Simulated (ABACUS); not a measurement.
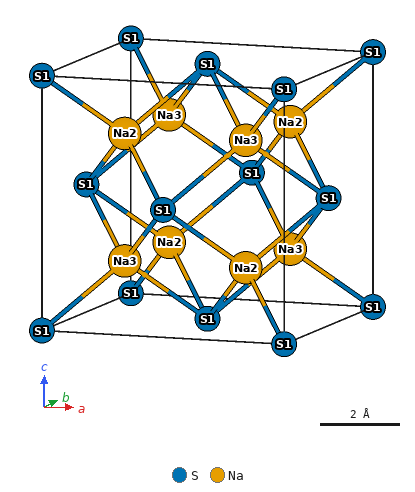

**Figure 1.** The structure (ball-and-stick view of the cell 4 times as large as that of the calculation, set on its symmetry axes, seen slightly off an axis; atoms are numbered from 1 in the order of the input). An atom can appear more than once, as a periodic image. Near neighbours in the periodic cell (some may lie outside the picture): S has 8 Na at 2.83 Å; Na has 4 S at 2.83 Å.

Band-structure run, with input and output: Na$_{2}$S (part 1 of 2)

System: Na$_{2}$S (3 atoms in the cell).
Method: Kohn-Sham DFT of a periodic cell, r2SCAN, SG15 ONCV 1.2 PBE, no spin polarisation (ABACUS 3.10.1).

The structure derives from an entry of the Crystallography Open Database.

### Input
```
INPUT_PARAMETERS
suffix              Na2S
calculation         scf
basis_type          pw
pseudo_dir          ./
latname             fcc
symmetry            1
dft_functional      MGGA_X_R2SCAN+MGGA_C_R2SCAN
ecutwfc             103
pseudo_rcut         7
nspin               1
nbands              22
ks_solver           dav
smearing_method     fd
smearing_sigma      0.00367493
scf_thr             1e-08
scf_nmax            100
mixing_type         broyden
mixing_beta         0.7
cal_force           1
cal_stress          1
mixing_tau          1
out_chg             1
kpar                4
```

### File STRU
```
ATOMIC_SPECIES
S 32.0600 S_ONCV_PBE-1.2.upf
Na 22.9898 Na_ONCV_PBE-1.2.upf

LATTICE_CONSTANT
12.3720369379

ATOMIC_POSITIONS
Direct

S
0.0
1
0.0000000000 0.0000000000 0.0000000000 1 1 1

Na
0.0
2
0.2500000000 0.2500000000 0.2500000000 1 1 1
0.7500000000 0.7500000000 0.7500000000 1 1 1
```

### File KPT
```
K_POINTS
0
Gamma
4 4 4 0 0 0
```

Command:
```bash
OMP_NUM_THREADS=1 mpirun -np 4 abacus > log
```

### What the program printed
```
ABACUS v3.10.1

               Atomic-orbital Based Ab-initio Computation at UStc

 ------------------------------------------------------------------------------------

 READING GENERAL INFORMATION
                           global_out_dir = OUT.Na2S/
                           global_in_card = INPUT
                               pseudo_dir = ./
                              orbital_dir =
                                    DSIZE = 4
                                    GSIZE = 1

 READING UNITCELL INFORMATION
                                    ntype = 2
                  lattice constant (Bohr) = 12.372
              lattice constant (Angstrom) = 6.547

 READING ATOM TYPE 1
                               atom label = S
                      L=0, number of zeta = 1
                      L=1, number of zeta = 1
                      L=2, number of zeta = 1
             number of atom for this type = 1

 READING ATOM TYPE 2
                               atom label = Na
                      L=0, number of zeta = 1
                      L=1, number of zeta = 1
                      L=2, number of zeta = 1
             number of atom for this type = 2

                        TOTAL ATOM NUMBER = 3
DIRECT COORDINATES
    atom                   x                   y                   z     mag                  vx                  vy                  vz
taud_S1            0.0000000000        0.0000000000        0.0000000000  0.0000        0.0000000000        0.0000000000        0.0000000000
taud_Na1            0.2500000000        0.2500000000        0.2500000000  0.0000        0.0000000000        0.0000000000        0.0000000000
taud_Na2            0.7500000000        0.7500000000        0.7500000000  0.0000        0.0000000000        0.0000000000        0.0000000000

                          Volume (Bohr^3) = 473.439
                             Volume (A^3) = 70.1563

 Lattice vectors: (Cartesian coordinate: in unit of a_0)
                 -0.5                  +0                +0.5
                   +0                +0.5                +0.5
                 -0.5                +0.5                  +0
 Reciprocal vectors: (Cartesian coordinate: in unit of 2 pi/a_0)
                   -1                  -1                  +1
                   +1                  +1                  +1
                   -1                  +1                  -1
 The esolver type has been set to : ksdft_pw

                PAO radial cut off (Bohr) = 7

 Read in pseudopotential file is S_ONCV_PBE-1.2.upf
                     pseudopotential type = NC
          exchange-correlation functional = PBE
                 nonlocal core correction = 0
                        valence electrons = 6
                                     lmax = 1
                           number of zeta = 0
                     number of projectors = 4
                           L of projector = 0
                           L of projector = 0
                           L of projector = 1
                           L of projector = 1
 XC functional updated to : MGGA_X_R2SCAN+MGGA_C_R2SCAN
          exchange-correlation functional = MGGA_X_R2SCAN+MGGA_C_R2SCAN
                PAO radial cut off (Bohr) = 7

 Read in pseudopotential file is Na_ONCV_PBE-1.2.upf
                     pseudopotential type = NC
          exchange-correlation functional = PBE
                 nonlocal core correction = 0
                        valence electrons = 9
                                     lmax = 1
                           number of zeta = 0
                     number of projectors = 4
                           L of projector = 0
                           L of projector = 0
                           L of projector = 1
                           L of projector = 1
 XC functional updated to : MGGA_X_R2SCAN+MGGA_C_R2SCAN
          exchange-correlation functional = MGGA_X_R2SCAN+MGGA_C_R2SCAN
     initial pseudo atomic orbital number = 0

 SETUP THE ELECTRONS NUMBER
             electron number of element S = 6
       total electron number of element S = 6
            electron number of element Na = 9
      total electron number of element Na = 18
            AUTOSET number of electrons:  = 24
                           occupied bands = 12
                                   NBANDS = 22
                                   NLOCAL = 27

%%%%%%%%%%%%%%%%%%%%%%%%%%%%%%%%%%%%%%%%%%%%%%%%%%%%%%%%%%%%%%%%%%%%%%%%%%%%%%%%%%%%%%%%%%%%%%%%%%%%%%%%%%
 Warning: the number of valence electrons in pseudopotential > 1 for Na: [Ne] 3s1
 Pseudopotentials with additional electrons can yield (more) accurate outcomes, but may be less efficient.
 If you're confident that your chosen pseudopotential is appropriate, you can safely ignore this warning.
%%%%%%%%%%%%%%%%%%%%%%%%%%%%%%%%%%%%%%%%%%%%%%%%%%%%%%%%%%%%%%%%%%%%%%%%%%%%%%%%%%%%%%%%%%%%%%%%%%%%%%%%%%

 SETUP THE PLANE WAVE BASIS
 energy cutoff for charge/potential (unit:Ry) = 412
            fft grid for charge/potential = [ 60, 60, 60 ]
                        fft grid division = [ 1, 1, 1 ]
        big fft grid for charge/potential = [ 60, 60, 60 ]
                                     nbxx = 216000
                                     nrxx = 216000

 SETUP PLANE WAVES FOR CHARGE/POTENTIAL
                    number of plane waves = 66923
                         number of sticks = 2173

 PARALLEL PW FOR CHARGE/POTENTIAL
     PROC   COLUMNS(POT)             PW
        1           2173          66923
 --------------- sum -------------------
        1           2173          66923
                            number of |g| = 535
                                  max |g| = 1595
                                  min |g| = 0

----------- Double Check Mixing Parameters Begin ------------
mixing_type: broyden
mixing_beta: 0.7
mixing_gg0: 1
mixing_gg0_min: 0.1
mixing_ndim: 8
----------- Double Check Mixing Parameters End ------------

 LATTICE VECTORS: (CARTESIAN COORDINATE: IN UNIT OF A0)
                 -0.5                  +0                +0.5
                   +0                +0.5                +0.5
                 -0.5                +0.5                  +0
                       right hand lattice = 1
                                   NORM_A = 0.707107
                                   NORM_B = 0.707107
                                   NORM_C = 0.707107
                           ALPHA (DEGREE) = 60
                           BETA  (DEGREE) = 60
                           GAMMA (DEGREE) = 60

 The lattice vectors have been changed (STRU_SIMPLE.cif)

(for optimal symmetric configuration:)
                             BRAVAIS TYPE = 3
                     BRAVAIS LATTICE NAME = 03. Cubic F (face-centered)
                                    ibrav = 3
                                    IBRAV = 3
                                  BRAVAIS = FACE CENTERED CUBIC
                       LATTICE CONSTANT A = 1
Original cell was already a primitive cell.
                        ROTATION MATRICES = 48
              PURE POINT GROUP OPERATIONS = 48
                   SPACE GROUP OPERATIONS = 48
                              POINT GROUP = O_h
               POINT GROUP IN SPACE GROUP = O_h

 SETUP K-POINTS
                                    nspin = 1
                   Input type of k points = Monkhorst-Pack(Gamma)
                                   nkstot = 64
                       right hand lattice = 1
(for reciprocal lattice: )
                             BRAVAIS TYPE = 2
                     BRAVAIS LATTICE NAME = 02. Cubic I (body-centered)
                                    ibrav = 2
                       right hand lattice = 1
(for k-lattice: )
                             BRAVAIS TYPE = 2
                     BRAVAIS LATTICE NAME = 02. Cubic I (body-centered)
                                    ibrav = 2
                       right hand lattice = 1
                        ROTATION MATRICES = 48
                               nkstot_ibz = 8
K-POINTS REDUCTION ACCORDING TO SYMMETRY
     IBZ    DIRECT_X    DIRECT_Y    DIRECT_Z  WEIGHT  ibz2bz
       1  0.00000000  0.00000000  0.00000000  0.0156       0
       2  0.25000000  0.25000000  0.25000000  0.1250       1
       3  0.50000000  0.50000000  0.50000000  0.0625       2
       4  0.25000000  0.25000000  0.00000000  0.0938       5
       5  0.50000000  0.50000000  0.25000000  0.3750       6
       6  0.50000000  0.25000000  0.25000000  0.1875       7
       7  0.50000000  0.50000000  0.00000000  0.0469      10
       8  0.50000000  0.25000000 -0.25000000  0.0938      27

                               nkstot now = 8
[... K-POINTS DIRECT COORDINATES: 8 rows ...]

           k-point number in this process = 2
       minimum distributed K point number = 2
[... stars of the k points ...]

[... K-POINTS CARTESIAN COORDINATES: 2 rows ...]

[... K-POINTS DIRECT COORDINATES: 2 rows ...]

 SETUP PLANE WAVES FOR WAVE FUNCTIONS
     energy cutoff for wavefunc (unit:Ry) = 103
              fft grid for wave functions = [ 60, 60, 60 ]
                    number of plane waves = 8873
                         number of sticks = 571

 PARALLEL PW FOR WAVE FUNCTIONS
     PROC   COLUMNS(POT)             PW
        1            571           8873
 --------------- sum -------------------
        1            571           8873

 SETUP NONLOCAL PSEUDOPOTENTIALS IN PLANE WAVE BASIS
 S non-local projectors:
 projector 1 L=0
 projector 2 L=0
 projector 3 L=1
 projector 4 L=1
 Na non-local projectors:
 projector 1 L=0
 projector 2 L=0
 projector 3 L=1
 projector 4 L=1
      TOTAL NUMBER OF NONLOCAL PROJECTORS = 24

 Init Non-Local PseudoPotential table :
 Init Non-Local-Pseudopotential done.

                                     npwx = 8363

 -------------------------------------------
 SELF-CONSISTENT
 -------------------------------------------
                                 init_chg = atomic

 PW ALGORITHM --------------- ION=   1  ELEC=   1--------------------------------

 Density error is 0.303196882367
                          Error Threshold = 0.01
----------------------------------------------------------
     Energy           Rydberg                 eV
----------------------------------------------------------
 E_KohnSham     -191.2338737764      -2601.8703339719
 E_Harris       -193.8592594158      -2637.5905381146
 E_Fermi        0.1132376816         1.5406776986
----------------------------------------------------------

 PW ALGORITHM --------------- ION=   1  ELEC=   2--------------------------------

 Density error is 0.0220959568554
                          Error Threshold = 0.0012633203432
----------------------------------------------------------
     Energy           Rydberg                 eV
```
